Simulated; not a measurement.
# Counting the atoms in a cell of Al₂CdS₄

Al₂CdS₄ (space group I4̄, No. 82), with a = 5.433 Å and c = 10.037 Å. The picture shows the structure after relaxing cell and atoms with PBEsol with D3(BJ) dispersion.

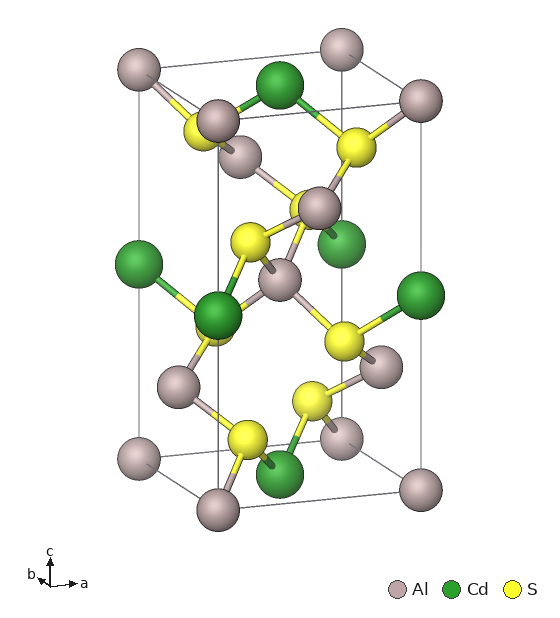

The picture shows more atoms than one cell owns: a corner is shared by eight cells, an edge by four and a face by two. That gives:

```
element        place  drawn  share of each  atoms
     Al  at a corner      8            1/8      1
     Al    on a face      4            1/2      2
     Al       inside      1              1      1
     Cd   on an edge      4            1/4      1
     Cd    on a face      2            1/2      1
      S       inside      8              1      8
```

So the cell holds 4 Al, 2 Cd and 8 S, which is two formula units of Al₂CdS₄.

Its volume is 296.24 Å³ and the atoms in it weigh 589.23 u, so the density is 589.23 × 1.6605 / 296.24 = 3.30 g/cm³.

Measured cost: 8.9 s on 8 threads of Intel Xeon 6975P-C (Granite Rapids), shared host (cell relaxation, PBEsol+D3(BJ), Al2CdS4, 7 atoms, k-mesh 6×6×6, cutoff 420 eV).
